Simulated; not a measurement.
# The crystal structure of SO₂

SO₂, orthorhombic, space group Aea2 (No. 41), a = 6.073 Å, b = 5.894 Å and c = 6.333 Å. The picture shows the structure after relaxing cell and atoms with PBEsol.

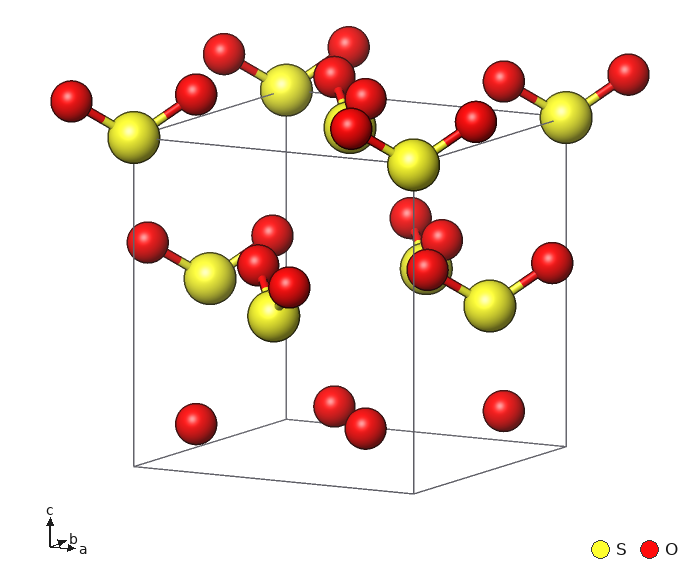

Thin lines mark the conventional cell. Atoms beyond the cell are drawn where they complete the neighbours of those inside.

Around each S lie two O, 1.45 Å away. Each O is bound to one S. The bonds drawn end within small groups of atoms, which aren't bound to one another.

The conventional cell holds 4 formula units in 226.7 Å³, which makes a density of 1.88 g/cm³. Whether SO₂ takes this structure at room conditions isn't tested here.

The run (cell relaxation, PBEsol, SO2, 6 atoms, k-mesh 5×6×6, cutoff 420 eV) took 27 s on 4 threads of Arm Neoverse V1, shared host.
